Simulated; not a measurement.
## GaN (F-43m):V_N-V_Ga, thermodynamic levels from a 54-atom cell

Charge states of V_N-V_Ga in GaN (F-43m), set against the band edges. Model: a cell of 54 host atoms with 1 N and 1 Ga taken out.

Program: an electronic-structure code. Level of theory: place-levels on r2SCAN runs: charge-transition levels and formation energies with image-charge correction and potential alignment at the atomic sites; PAW set soft_1. Results are calculated unless marked as measured.

### Step 1. The structure

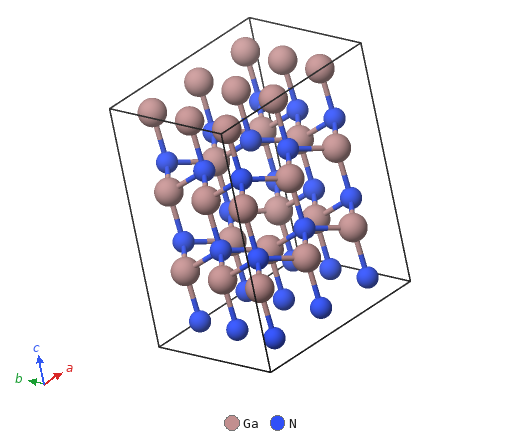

The starting structure, seen slightly off an axis (gallium pink, nitrogen blue).

The cell holds 52 atoms: 26 Ga and 26 N. Its edges and angles: a = 9.542 Å, b = 9.542 Å, c = 9.542 Å, α = 60.0°, β = 60.0°, γ = 60.0°. It derives from GaN (space group F-43m). Nearest the centre at fractional (0.375, 0.375, 0.542): N24 at 2.45 Å, Ga43 at 2.45 Å, Ga31 at 2.45 Å, N12 at 2.45 Å, Ga27 at 2.45 Å, N28 at 2.45 Å, Ga45 at 3.33 Å, N22 at 3.33 Å.

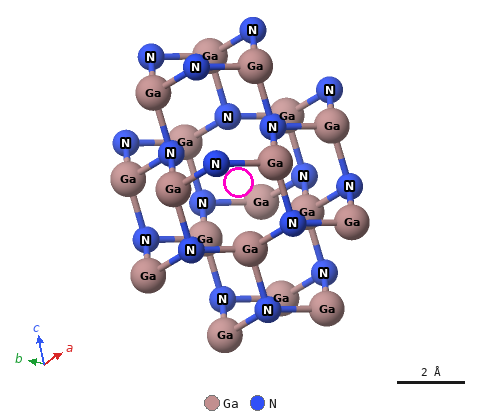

The atoms within 5 Å of the centre. A ring marks the centre wherever it is empty.

As a file:

```xyz
52
Lattice="0.0000 6.7473 6.7473 6.7473 0.0000 6.7473 6.7473 6.7473 0.0000" Properties=species:S:1:pos:R:3 pbc="T T T"
Ga    0.0000    0.0000    0.0000
N     1.1245    1.1245    1.1245
Ga    2.2491    2.2491    0.0000
N     3.3736    3.3736    1.1245
Ga    4.4982    4.4982    0.0000
N     5.6227    5.6227    1.1245
Ga    2.2491    0.0000    2.2491
N     3.3736    1.1245    3.3736
Ga    4.4982    2.2491    2.2491
N     5.6227    3.3736    3.3736
Ga    6.7473    4.4982    2.2491
N     7.8718    5.6227    3.3736
Ga    4.4982    0.0000    4.4982
N     5.6227    1.1245    5.6227
Ga    6.7473    2.2491    4.4982
N     7.8718    3.3736    5.6227
Ga    8.9964    4.4982    4.4982
N    10.1209    5.6227    5.6227
Ga    0.0000    2.2491    2.2491
N     1.1245    3.3736    3.3736
Ga    2.2491    4.4982    2.2491
N     3.3736    5.6227    3.3736
Ga    4.4982    6.7473    2.2491
N     5.6227    7.8718    3.3736
Ga    2.2491    2.2491    4.4982
N     3.3736    3.3736    5.6227
Ga    4.4982    4.4982    4.4982
N     7.8718    7.8718    5.6227
Ga    4.4982    2.2491    6.7473
N     5.6227    3.3736    7.8718
Ga    6.7473    4.4982    6.7473
N     7.8718    5.6227    7.8718
Ga    8.9964    6.7473    6.7473
N    10.1209    7.8718    7.8718
Ga    0.0000    4.4982    4.4982
N     1.1245    5.6227    5.6227
Ga    2.2491    6.7473    4.4982
N     3.3736    7.8718    5.6227
Ga    4.4982    8.9964    4.4982
N     5.6227   10.1209    5.6227
Ga    2.2491    4.4982    6.7473
N     3.3736    5.6227    7.8718
Ga    4.4982    6.7473    6.7473
N     5.6227    7.8718    7.8718
Ga    6.7473    8.9964    6.7473
N     7.8718   10.1209    7.8718
Ga    4.4982    4.4982    8.9964
N     5.6227    5.6227   10.1209
Ga    6.7473    6.7473    8.9964
N     7.8718    7.8718   10.1209
Ga    8.9964    8.9964    8.9964
N    10.1209   10.1209   10.1209
```

Known beforehand: the electronic dielectric constant, 6.00, and the static one, 10.56, computed on the host (DFPT, PBEsol, on the r2SCAN cell), and a cell off the functional's own equilibrium shifts the ionic part.

The cell's shortest repeat is 9.5 Å.

### Step 2. The runs of each charge state

A transition level is the Fermi level at which two charge states cost the same, so each charge needs its own total energy, at its own relaxed structure.

Each atom starts 0.05 Å or so off its site in a random direction: a symmetric start keeps its symmetry, and would miss off-centre moves and Jahn–Teller distortions. Forces are taken on a 2×2×2 shifted mesh. The cell holds 2 electrons more than the neutral one, with a uniform background that keeps it neutral on the whole.

The sampling was tested on the host first: at the k-points planned (1x1x1 shifted 0.25 0.25 0.25) its energy lies 0.067 eV an atom from the dense-mesh value, so the final energies take a denser sampling.

One of the inputs; charge, spin and start change from state to state.

Input file qm2.relax/input.yaml:

```yaml
crystal:
  lattice:
    - [0.0, 2.24909694, 2.24909694]
    - [2.24909694, 0.0, 2.24909694]
    - [2.24909694, 2.24909694, 0.0]
  atoms:
    - { symbol: Ga, position: [0.0, 0.0, 0.0] }
    - { symbol: "N", position: [0.25, 0.25, 0.25] }
  supercell: [3, 3, 3]
  defects: [{ vacancy: 27 }, { vacancy: 28 }]
total_charge: -2
basis:
  ecutwfc: 500
  xc_grid: 2
hamiltonian:
  xc: r2scan
  pseudopotentials: { kind: paw, paw: { folder: soft_1 } }
kpoints:
  mp_grid: { grid: [2, 2, 2], shift: [0.5, 0.5, 0.5] }
scf:
  occupations: { method: fixed }
  max_iter: 80
output:
  forces: true
  charged_corrections:
    epsilon: 6.0
    static_epsilon: 10.56
    defect_position: [0.375, 0.375, 0.541667]
relax:
  f_tol: 0.02
  max_steps: 80
  random_displacement: { amplitude: 0.05, seed: 7969 }
checkpoint:
  write: "../qm2.relax.run"
  compress: false
  write_wavefunctions: true
  write_every: 100000
```

The run is started by

```bash
dft run input.yaml --threads 8 --pin off --max-ram 15073MiB --backend cpu --events-out ev --progress --plain --runs-dir out
```

The run of this state that the levels use, under r2SCAN:

Input file qm2.point/input.yaml:

```yaml
crystal:
  checkpoint: "../qm2.relax.run"
  host: checkpoint
total_charge: -2
basis:
  ecutwfc: 500
  xc_grid: 2
hamiltonian:
  xc: r2scan
  pseudopotentials: { kind: paw, paw: { folder: soft_1 } }
kpoints:
  mp_grid: { grid: [2, 2, 2], shift: [0.5, 0.5, 0.5] }
scf:
  occupations: { method: fermi_dirac, width: 0.01 }
  max_iter: 80
output:
  forces: true
  eigenvalues: true
  charged_corrections:
    epsilon: 6.0
    static_epsilon: 10.56
    defect_position: [0.375, 0.375, 0.541667]
  eigenstates: { localisation: true }
  populations: true
  band_densities: [{ bands: [v1, v1] }, { bands: [c1, c1] }]
  write_density: true
  write_potential: true
  volumetric_format: npy
  elf: true
checkpoint:
  read: "../qm2.relax.run"
  write: "../qm2.point.run"
  compress: false
  write_wavefunctions: false
  write_every: 100000
```

Relaxations under r2SCAN at a 2×2×2 shifted mesh; times on 8 threads of Arm Neoverse V2, shared host:

```
charge  moment (μB)  occupations        outcome  steps  largest displacement against the far atoms (Å)     time
    −2            0        fixed      converged      6                                            0.10  2.3 min
    −2            2        fixed      converged      8                                            0.29   10 min
    −1            1        fixed      converged      6                                            0.14  7.5 min
     0            0        fixed  not converged      3                                               -  3.5 min
     0            0  fermi-dirac      converged      9                                            0.31  4.5 min
     0            2        fixed      converged      8                                            0.20  8.9 min
    +1            1        fixed      converged      9                                            0.32   10 min
    +2            0        fixed      converged      6                                            0.33  2.8 min
    +2            2        fixed      converged      8                                            0.33  7.8 min
```

Single points under r2SCAN at a 2×2×2 shifted mesh; times on 8 threads of Arm Neoverse V2, shared host:

```
charge  moment (μB)  occupations    outcome  time
    −2            0  fermi-dirac  converged  24 s
    −2            2  fermi-dirac  converged  54 s
    −1            1  fermi-dirac  converged  52 s
     0            0  fermi-dirac  converged  23 s
     0            2  fermi-dirac  converged  55 s
    +1            1  fermi-dirac  converged  49 s
    +2            0  fermi-dirac  converged  30 s
    +2            2  fermi-dirac  converged  49 s
```

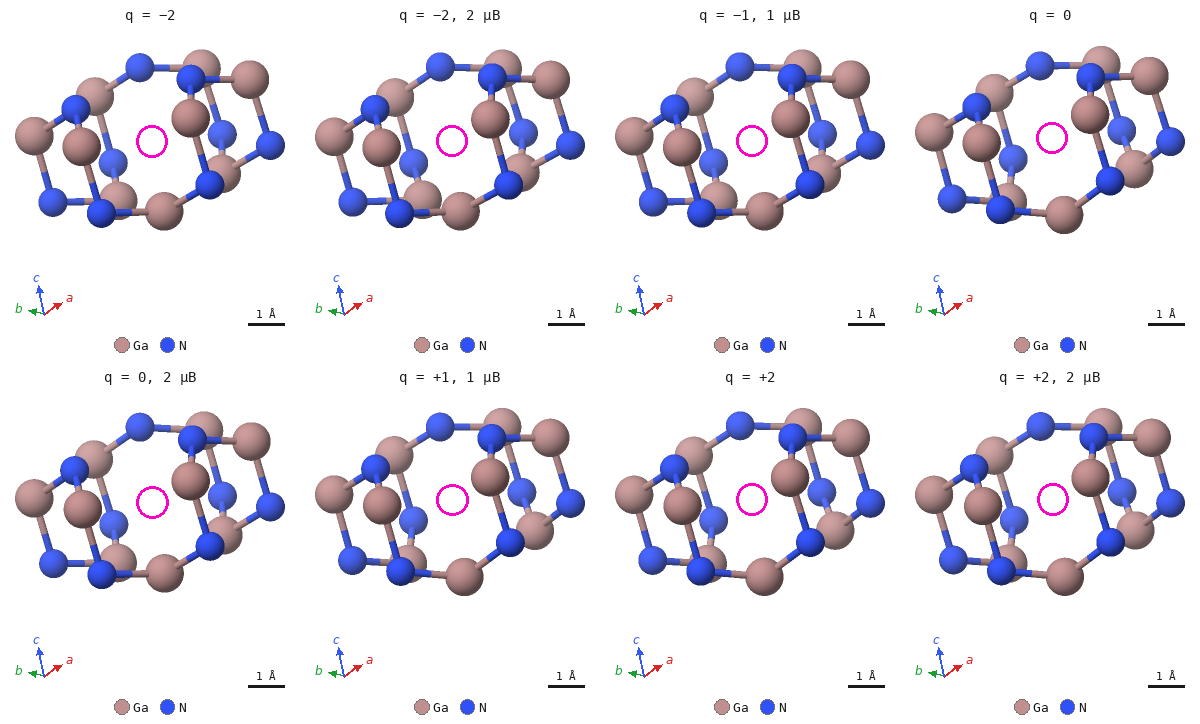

The structures near the centre after relaxation with r2SCAN, by charge. A ring marks the centre wherever it is empty.

Distances (Å) from the ideal centre to the nearest atoms after relaxation with r2SCAN:

| charge | moment (μB) | 1. | 2. | 3. | 4. | 5. | 6. |
| --- | --- | --- | --- | --- | --- | --- | --- |
| −2 | 0 | Ga 2.36 | Ga 2.37 | Ga 2.37 | N 2.54 | N 2.55 | N 2.55 |
| −2 | 2 | Ga 2.23 | Ga 2.33 | Ga 2.36 | N 2.57 | N 2.57 | N 2.60 |
| −1 | 1 | Ga 2.37 | Ga 2.37 | Ga 2.38 | N 2.57 | N 2.58 | N 2.58 |
| 0 | 0 | N 2.52 | N 2.52 | N 2.53 | Ga 2.73 | Ga 2.74 | Ga 2.74 |
| 0 | 2 | Ga 2.40 | Ga 2.41 | Ga 2.41 | N 2.60 | N 2.60 | N 2.64 |
| +1 | 1 | N 2.55 | N 2.56 | N 2.57 | Ga 2.74 | Ga 2.75 | Ga 2.75 |
| +2 | 0 | N 2.59 | N 2.60 | N 2.60 | Ga 2.76 | Ga 2.76 | Ga 2.76 |
| +2 | 2 | N 2.57 | N 2.63 | N 2.63 | Ga 2.75 | Ga 2.75 | Ga 2.76 |

(Continued in part 2 of 2.)

[Logs are printed without paths, hosts, clocks, repeated set-up lines and the standing remarks that a program may print on its own settings, such as how far it seeks lower states.]

[Hosts, paths, dates, database ids (printed as entryN), source tags and the programs' standing remarks are cut or masked in the printed files.]

[Where a table of states has a column of steps, it counts the stored structures, which are thinned; the runs took as many ionic steps or more.]

[A defect's name tells the site on which it was built; relaxed atoms can leave that site.]

[For some hosts the program warned that the k-mesh of the response run may be too coarse for force constants and the static dielectric constant; such warnings are not shown here.]
